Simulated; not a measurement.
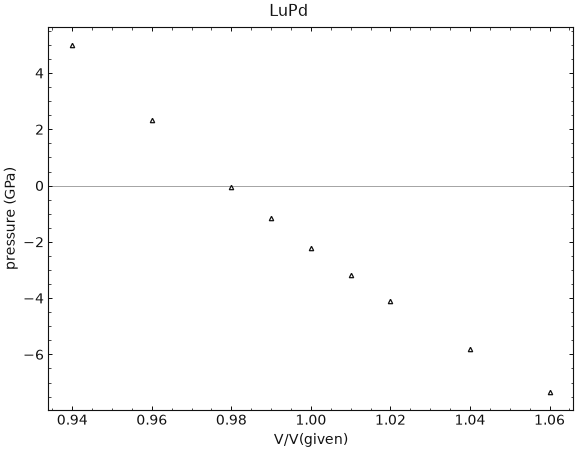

Plotted: pressure against V/V(given) for LuPd, space group Pm-3m (No. 221).

Starting cell:
```cif
data_structure
_symmetry_space_group_name_H-M 'P 1'
_symmetry_Int_Tables_number 1
_cell_length_a 3.4150
_cell_length_b 3.4150
_cell_length_c 3.4150
_cell_angle_alpha 90.000
_cell_angle_beta 90.000
_cell_angle_gamma 90.000
_cell_volume 39.83
loop_
_atom_site_label
_atom_site_type_symbol
_atom_site_fract_x
_atom_site_fract_y
_atom_site_fract_z
_atom_site_occupancy
Lu1 Lu 0.00000 0.00000 0.00000 1
Pd1 Pd 0.50000 0.50000 0.50000 1
```

Method: periodic Kohn-Sham DFT of a crystal at fixed atoms, scaled to the stated factor times the given cell; pressure positive in compression. Level: PBEsol.

```csv
setting,value
method,all-electron PAW
relativity,scalar
k mesh,10×10×10
occupations,Fermi–Dirac
smearing width,0.05 eV
nucleus,Gaussian
```

V(given) is 19.91 Å³/atom.

### Read off the course of the pressure.

It falls from 5.0 GPa at V/V(given) 0.94 to −7.4 GPa at 1.06, and changes sign near 0.98.

### What does the calculation give for the volume at zero pressure from a fit of the pressures?

19.5 Å³/atom.

### What does the calculation give for the bulk modulus from that fit?

111 GPa.

Limits of the calculation: no spin-orbit coupling on heavy atoms.

Run times: 9 timed runs behind this (inputs of 2 atoms) took 13 to 21 s of wall time each (median 15 s), on one thread of Intel Xeon Platinum 8488C (Sapphire Rapids). Launch command: `dft run input.yaml --threads 1 --pin off --max-ram 3072MiB --backend cpu --events-out ev --progress --plain --runs-dir out`. The hosts were shared, so the times are rough. The program was a development build.
